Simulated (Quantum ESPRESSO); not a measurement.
# MgS: band edges, effective masses and transport, part 2 of 6

How do electrons and holes move in MgS? Find the band edges, their curvature and the transport coefficients against doping.

Quantum ESPRESSO 7.5; DFT LDA, scalar-relativistic, plane waves, GBRV ultrasoft pseudopotentials.

So far, gap on the ground-state mesh (eV): step 2 (a first look on a coarse mesh) 3.15.

### 3. Relaxing the structure

Gaps and masses hang on the geometry, which is therefore relaxed at this level first.

relax.in

```
 &control
    calculation='vc-relax',
    prefix='x',
    outdir='./tmp',
    pseudo_dir='./pseudo',
    tprnfor=.true.,
    tstress=.true.,
    forc_conv_thr=2.0d-05,
    etot_conv_thr=1.0d-07,
    nstep=40,
 /
 &system
    ibrav=0,
    nat=4,
    ntyp=2,
    ecutwfc=45.0,
    ecutrho=270.0,
    occupations='fixed',
    nbnd=18,
 /
 &electrons
    conv_thr=1.0d-11,
    mixing_beta=0.7,
    electron_maxstep=100,
 /
 &ions
 /
 &cell
    press_conv_thr=0.1,
 /
ATOMIC_SPECIES
 Mg     24.3050  Mg.upf
 S      32.0600  S.upf
CELL_PARAMETERS angstrom
     4.034621936    0.000000000    0.000000000
    -2.017310968    3.494085092    0.000000000
     0.000000000    0.000000000    6.432294000
ATOMIC_POSITIONS crystal
 Mg     0.666666667   0.333333333   0.495755000
 Mg     0.333333333   0.666666667   0.995755000
 S      0.333333333   0.666666667   0.379244000
 S      0.666666667   0.333333333   0.879244000
K_POINTS automatic
 6 6 4 0 0 0
```

Launch:

```sh
OMP_NUM_THREADS=1 mpirun -n 4 pw.x -nk 4 -in relax.in > relax.out
```

Log:

```text
[banner, memory and clock lines left out]
Program PWSCF v.7.5

     Message from routine setup:
     using ibrav=0 with symmetry is DISCOURAGED, use correct ibrav instead

     G-vector sticks info

     bravais-lattice index     =            0
     lattice parameter (alat)  =       7.6243  a.u.
     unit-cell volume          =     611.9259 (a.u.)^3
     number of atoms/cell      =            4
     number of atomic types    =            2
     number of electrons       =        32.00
     number of Kohn-Sham states=           18
     kinetic-energy cutoff     =      45.0000  Ry
     charge density cutoff     =     270.0000  Ry
     scf convergence threshold =      1.0E-11
     mixing beta               =       0.7000
     number of iterations used =            8  plain     mixing
     energy convergence thresh.=      1.0E-07
     force convergence thresh. =      2.0E-05
     press convergence thresh. =      1.0E-01
     Exchange-correlation=  SLA  PZ   NOGX NOGC
                           (   1   1   0   0   0   0   0)
     nstep                     =           40

     celldm(1)=   7.624330  celldm(2)=   0.000000  celldm(3)=   0.000000
     celldm(4)=   0.000000  celldm(5)=   0.000000  celldm(6)=   0.000000

     crystal axes: (cart. coord. in units of alat)
               a(1) = (   1.000000   0.000000   0.000000 )
               a(2) = (  -0.500000   0.866025   0.000000 )
               a(3) = (   0.000000   0.000000   1.594274 )

     reciprocal axes: (cart. coord. in units 2 pi/alat)
               b(1) = (  1.000000  0.577350 -0.000000 )
               b(2) = (  0.000000  1.154701  0.000000 )
               b(3) = (  0.000000 -0.000000  0.627245 )

     PseudoPot. # 1 for Mg read from file:
     ./pseudo/Mg.upf
     Pseudo is Ultrasoft, Zval = 10.0
     Using radial grid of  821 points,  7 beta functions with:
                l(1) =   0
                l(2) =   0
                l(3) =   0
                l(4) =   1
                l(5) =   1
                l(6) =   2
                l(7) =   2
     Q(r) pseudized with  8 coefficients,  rinner =    1.200   1.200   1.200
                                                       1.200   1.200

     PseudoPot. # 2 for S  read from file:
     ./pseudo/S.upf
     Pseudo is Ultrasoft + core correction, Zval =  6.0
     Using radial grid of  907 points,  6 beta functions with:
                l(1) =   0
                l(2) =   0
                l(3) =   1
                l(4) =   1
                l(5) =   2
                l(6) =   2
     Q(r) pseudized with  8 coefficients,  rinner =    1.300   1.300   1.300
                                                       1.300   1.300

     atomic species   valence    mass     pseudopotential
     Mg               10.00    24.30500     Mg( 1.00)
     S                 6.00    32.06000     S ( 1.00)

     12 Sym. Ops. (no inversion) found ( 6 have fractional translation)

   Cartesian axes

     site n.     atom                  positions (alat units)
         1        Mg     tau(   1) = (   0.5000000   0.2886751   0.7903694  )
         2        Mg     tau(   2) = (  -0.0000000   0.5773503   1.5875066  )
         3        S      tau(   3) = (  -0.0000000   0.5773503   0.6046190  )
         4        S      tau(   4) = (   0.5000000   0.2886751   1.4017561  )

     number of k points=    21
                       cart. coord. in units 2pi/alat
        k(    1) = (   0.0000000   0.0000000   0.0000000), wk =   0.0138889
        k(    2) = (   0.0000000   0.0000000   0.1568112), wk =   0.0277778
        k(    3) = (   0.0000000   0.0000000  -0.3136223), wk =   0.0138889
        k(    4) = (   0.0000000   0.1924501   0.0000000), wk =   0.0833333
        k(    5) = (   0.0000000   0.1924501   0.1568112), wk =   0.1666667
        k(    6) = (   0.0000000   0.1924501  -0.3136223), wk =   0.0833333
        k(    7) = (   0.0000000   0.3849002   0.0000000), wk =   0.0833333
        k(    8) = (   0.0000000   0.3849002   0.1568112), wk =   0.1666667
        k(    9) = (   0.0000000   0.3849002  -0.3136223), wk =   0.0833333
        k(   10) = (   0.0000000  -0.5773503   0.0000000), wk =   0.0416667
        k(   11) = (   0.0000000  -0.5773503   0.1568112), wk =   0.0833333
        k(   12) = (   0.0000000  -0.5773503  -0.3136223), wk =   0.0416667
        k(   13) = (   0.1666667   0.2886751   0.0000000), wk =   0.0833333
        k(   14) = (   0.1666667   0.2886751   0.1568112), wk =   0.1666667
        k(   15) = (   0.1666667   0.2886751  -0.3136223), wk =   0.0833333
        k(   16) = (   0.1666667   0.4811252   0.0000000), wk =   0.1666667
[...]
Dense  grid:    45795 G-vectors     FFT dimensions: (  40,  40,  64)

     Smooth grid:    24987 G-vectors     FFT dimensions: (  36,  36,  54)

     Initial potential from superposition of free atoms

     starting charge      31.3995, renormalised to      32.0000
     Starting wfcs are   18 randomized atomic wfcs

     per-process dynamical memory:    44.0 Mb

     Self-consistent Calculation

     iteration #  1     ecut=    45.00 Ry     beta= 0.70
     Davidson diagonalization with overlap
     ethr =  1.00E-02,  avg # of iterations =  5.5

     total energy              =    -298.58564471 Ry
     estimated scf accuracy    <       0.38296920 Ry

     iteration #  2     ecut=    45.00 Ry     beta= 0.70
     Davidson diagonalization with overlap
     ethr =  1.20E-03,  avg # of iterations =  2.4

     total energy              =    -298.71161168 Ry
     estimated scf accuracy    <       0.09128144 Ry

     iteration #  3     ecut=    45.00 Ry     beta= 0.70
     Davidson diagonalization with overlap
     ethr =  2.85E-04,  avg # of iterations =  2.4

     total energy              =    -298.72562264 Ry
     estimated scf accuracy    <       0.00256476 Ry

     iteration #  4     ecut=    45.00 Ry     beta= 0.70
     Davidson diagonalization with overlap
     ethr =  8.01E-06,  avg # of iterations = 10.0

     total energy              =    -298.72679803 Ry
     estimated scf accuracy    <       0.00122842 Ry

     iteration #  5     ecut=    45.00 Ry     beta= 0.70
     Davidson diagonalization with overlap
     ethr =  3.84E-06,  avg # of iterations =  2.7

     total energy              =    -298.72720218 Ry
     estimated scf accuracy    <       0.00031082 Ry

     iteration #  6     ecut=    45.00 Ry     beta= 0.70
     Davidson diagonalization with overlap
     ethr =  9.71E-07,  avg # of iterations =  2.0

     total energy              =    -298.72724119 Ry
     estimated scf accuracy    <       0.00001266 Ry

     iteration #  7     ecut=    45.00 Ry     beta= 0.70
[...]
l(3) =   1
                l(4) =   1
                l(5) =   2
                l(6) =   2
     Q(r) pseudized with  8 coefficients,  rinner =    1.300   1.300   1.300
[...]
atomic species   valence    mass     pseudopotential
     Mg               10.00    24.30500     Mg( 1.00)
     S                 6.00    32.06000     S ( 1.00)

     12 Sym. Ops. (no inversion) found ( 6 have fractional translation)

   Cartesian axes

     site n.     atom                  positions (alat units)
         1        Mg     tau(   1) = (   0.4937346   0.2850578   0.7822660  )
         2        Mg     tau(   2) = (  -0.0000000   0.5701156   1.5699843  )
         3        S      tau(   3) = (  -0.0000000   0.5701156   0.5962394  )
         4        S      tau(   4) = (   0.4937346   0.2850578   1.3839577  )

     number of k points=    21
                       cart. coord. in units 2pi/alat
[...]
k(   14) = (   0.1687816   0.2923384   0.1586862), wk =   0.1666667
        k(   15) = (   0.1687816   0.2923384  -0.3173724), wk =   0.0833333
        k(   16) = (   0.1687816   0.4872307   0.0000000), wk =   0.1666667
        k(   17) = (   0.1687816   0.4872307   0.1586862), wk =   0.3333333
        k(   18) = (   0.1687816   0.4872307  -0.3173724), wk =   0.1666667
        k(   19) = (   0.3375633   0.5846768   0.0000000), wk =   0.0277778
        k(   20) = (   0.3375633   0.5846768   0.1586862), wk =   0.0555556
        k(   21) = (   0.3375633   0.5846768  -0.3173724), wk =   0.0277778

     Dense  grid:    44151 G-vectors     FFT dimensions: (  40,  40,  64)

     Smooth grid:    24045 G-vectors     FFT dimensions: (  36,  36,  54)

     Initial potential from superposition of free atoms

     starting charge      31.3995, renormalised to      32.0000
     Starting wfcs are   18 randomized atomic wfcs

     per-process dynamical memory:    69.8 Mb

     Self-consistent Calculation

[...]
c_bands:  1 eigenvalues not converged
     c_bands:  1 eigenvalues not converged
[...]
total energy              =    -298.72886390 Ry
[...]
iteration #  7     ecut=    45.00 Ry     beta= 0.70
     Davidson diagonalization with overlap
     ethr =  4.44E-09,  avg # of iterations =  4.9

     total energy              =    -298.72886569 Ry
     estimated scf accuracy    <       0.00000136 Ry

     iteration #  8     ecut=    45.00 Ry     beta= 0.70
     Davidson diagonalization with overlap
     ethr =  4.25E-09,  avg # of iterations =  2.0

     total energy              =    -298.72886587 Ry
     estimated scf accuracy    <       0.00000004 Ry

     iteration #  9     ecut=    45.00 Ry     beta= 0.70
     Davidson diagonalization with overlap
     ethr =  1.30E-10,  avg # of iterations =  5.8

     total energy              =    -298.72886591 Ry
     estimated scf accuracy    <          5.8E-09 Ry

     iteration # 10     ecut=    45.00 Ry     beta= 0.70
     Davidson diagonalization with overlap
     ethr =  1.83E-11,  avg # of iterations =  2.6

     total energy              =    -298.72886591 Ry
     estimated scf accuracy    <          1.1E-09 Ry

     iteration # 11     ecut=    45.00 Ry     beta= 0.70
     Davidson diagonalization with overlap
     ethr =  3.47E-12,  avg # of iterations =  3.7

     total energy              =    -298.72886591 Ry
     estimated scf accuracy    <          1.7E-12 Ry

     iteration # 12     ecut=    45.00 Ry     beta= 0.70
     Davidson diagonalization with overlap
     ethr =  1.00E-13,  avg # of iterations =  5.0

     total energy              =    -298.72886591 Ry
     estimated scf accuracy    <          1.4E-11 Ry

     iteration # 13     ecut=    45.00 Ry     beta= 0.70
     Davidson diagonalization with overlap
     ethr =  1.00E-13,  avg # of iterations =  2.0

     total energy              =    -298.72886591 Ry
     estimated scf accuracy    <          2.8E-13 Ry

     iteration # 14     ecut=    45.00 Ry     beta= 0.70
     Davidson diagonalization with overlap
     ethr =  1.00E-13,  avg # of iterations =  1.0

     End of self-consistent calculation

          k = 0.0000 0.0000 0.0000 (  2941 PWs)   bands (ev):

[...]
k =-0.0000-0.0000 0.1587 (  2960 PWs)   bands (ev):

[...]
k = 0.0000 0.0000-0.3174 (  2978 PWs)   bands (ev):

[...]
k =-0.0000 0.1949 0.0000 (  2986 PWs)   bands (ev):

[...]
k =-0.0000 0.1949 0.1587 (  2995 PWs)   bands (ev):

[...]
k =-0.0000 0.1949-0.3174 (  2996 PWs)   bands (ev):

[...]
k =-0.0000 0.3898 0.0000 (  3014 PWs)   bands (ev):

[...]
k =-0.0000 0.3898 0.1587 (  3005 PWs)   bands (ev):

[...]
k =-0.0000 0.3898-0.3174 (  3006 PWs)   bands (ev):

[...]
k = 0.0000-0.5847-0.0000 (  3038 PWs)   bands (ev):

[...]
k = 0.0000-0.5847 0.1587 (  3020 PWs)   bands (ev):

[...]
k = 0.0000-0.5847-0.3174 (  3004 PWs)   bands (ev):

[...]
k = 0.1688 0.2923 0.0000 (  3000 PWs)   bands (ev):

[...]
k = 0.1688 0.2923 0.1587 (  3005 PWs)   bands (ev):

[...]
8.4922   9.0990

          k = 0.1688 0.2923-0.3174 (  3010 PWs)   bands (ev):

[...]
8.6676   8.6676

          k = 0.1688 0.4872 0.0000 (  3013 PWs)   bands (ev):

[...]
8.2412   8.8157

          k = 0.1688 0.4872 0.1587 (  3010 PWs)   bands (ev):

[...]
8.1186   8.9055

          k = 0.1688 0.4872-0.3174 (  3020 PWs)   bands (ev):

   -69.8540 -69.8540 -37.2963 -37.2963 -37.2941 -37.2941 -37.2934 -37.2934
    -7.3983  -7.3983   0.1496   0.1496   1.7019   1.7019   2.5799   2.5799
     8.3029   8.3029

          k = 0.3376 0.5847 0.0000 (  2994 PWs)   bands (ev):

   -69.8540 -69.8540 -37.2958 -37.2958 -37.2944 -37.2944 -37.2944 -37.2935
    -7.3357  -7.3357   0.5875   0.8223   0.8223   1.7917   1.7948   1.7948
     7.8094  10.1154

          k = 0.3376 0.5847 0.1587 (  3015 PWs)   bands (ev):

   -69.8540 -69.8540 -37.2961 -37.2961 -37.2943 -37.2941 -37.2941 -37.2936
    -7.3315  -7.3315   0.4872   0.4872   0.7250   1.5603   2.2918   2.2918
     8.3355   9.5318

          k = 0.3376 0.5847-0.3174 (  3024 PWs)   bands (ev):

   -69.8540 -69.8540 -37.2964 -37.2964 -37.2940 -37.2940 -37.2939 -37.2939
    -7.3273  -7.3273   0.2747   0.2747   1.0991   1.0991   2.6867   2.6867
     8.8814   8.8814

     highest occupied, lowest unoccupied level (ev):     3.2325    6.5810

!    total energy              =    -298.72886591 Ry
     estimated scf accuracy    <          1.5E-14 Ry

     The total energy is the sum of the following terms:
     one-electron contribution =    -227.29084047 Ry
     hartree contribution      =     114.49998667 Ry
     xc contribution           =     -49.89315999 Ry
     ewald contribution        =    -136.04485211 Ry

     convergence has been achieved in  14 iterations

     Forces acting on atoms (cartesian axes, Ry/au):

     atom    1 type  1   force =    -0.00000000    0.00000000    0.00000296
     atom    2 type  1   force =    -0.00000000   -0.00000000    0.00000296
     atom    3 type  2   force =     0.00000000    0.00000000   -0.00000296
     atom    4 type  2   force =    -0.00000000    0.00000000   -0.00000296

     Total force =     0.000006     Total SCF correction =     0.000000

     Computing stress (Cartesian axis) and pressure

          total   stress  (Ry/bohr**3)                   (kbar)     P=        0.05
   0.00000040  -0.00000000   0.00000000            0.06       -0.00        0.00
  -0.00000000   0.00000040   0.00000000           -0.00        0.06        0.00
   0.00000000   0.00000000   0.00000025            0.00        0.00        0.04

     XML data file, charge density, pseudopotentials, collected wavefunctions
```

Wall time 99 s (4 MPI ranks of Arm Neoverse V1, shared host); peak memory 0.15 GiB; 6.6 min of CPU time.

The steps of the relaxation:

```tsv
step	energy less that of the first step (eV)	largest force (eV/Å)	volume (Å³)
1	0.0000	0.0515	90.68
2	-0.0114	0.0377	89.70
3	-0.0214	0.0148	88.24
4	-0.0230	0.0001	87.33
5	-0.0230	0.0013	87.37
6	-0.0230	0.0022	87.38
7	-0.0230	0.0033	87.38
8	-0.0230	0.0043	87.38
9	-0.0230	0.0044	87.38
10	-0.0230	0.0031	87.37
11	-0.0230	0.0009	87.37
12	-0.0230	0.0001	87.37
13	-0.0219	0.0001	87.37
```

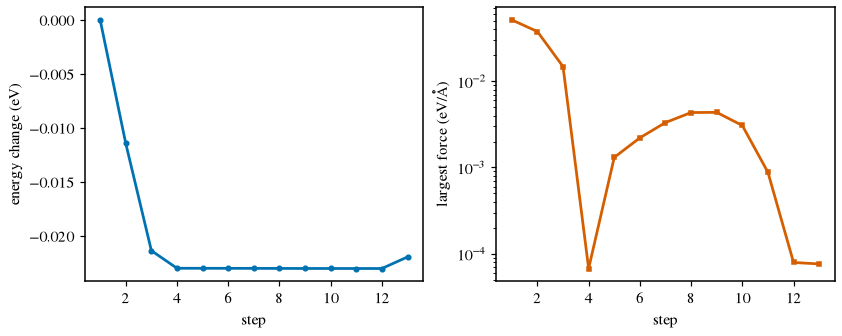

Energy and largest force along the relaxation.

```tsv
conventional cell, symmetrised	before	after	change
a (Å)	4.035	3.984	-1.3 %
b (Å)	4.035	3.984	-1.3 %
c (Å)	6.432	6.356	-1.2 %
volume (Å³/atom)	22.67	21.84	-3.6 %
```

Final coordinates:

```xyz
4
Lattice="3.9841 0.0000 0.0000 -1.9920 3.4503 0.0000 0.0000 0.0000 6.3563" Properties=species:S:1:pos:R:3 pbc="T T T"
Mg    1.9920    1.1501    3.1561
Mg    0.0000    2.3002    6.3343
S     0.0000    2.3002    2.4056
S     1.9920    1.1501    5.5837
```

This step gave:

- free energy: -4064.4133 eV
- energy per atom: -1016.1033 eV
- volume per atom: 21.84 Å³
- pressure: 0.005333 GPa
- gap on the ground-state mesh: 3.349 eV

The relaxation ends with a largest force of 7.6e-5 eV/Å.

(Continued in part 3 of 6.)

[Launcher and loader lines and one remark on files are left out of these logs.]

[Logs are printed without paths, hosts, clocks, repeated set-up lines and the standing remarks that a program may print on its own settings, such as how far it seeks lower states.]

[Hosts, paths, dates, database ids (printed as entryN), source tags and the programs' standing remarks are cut or masked in the printed files.]
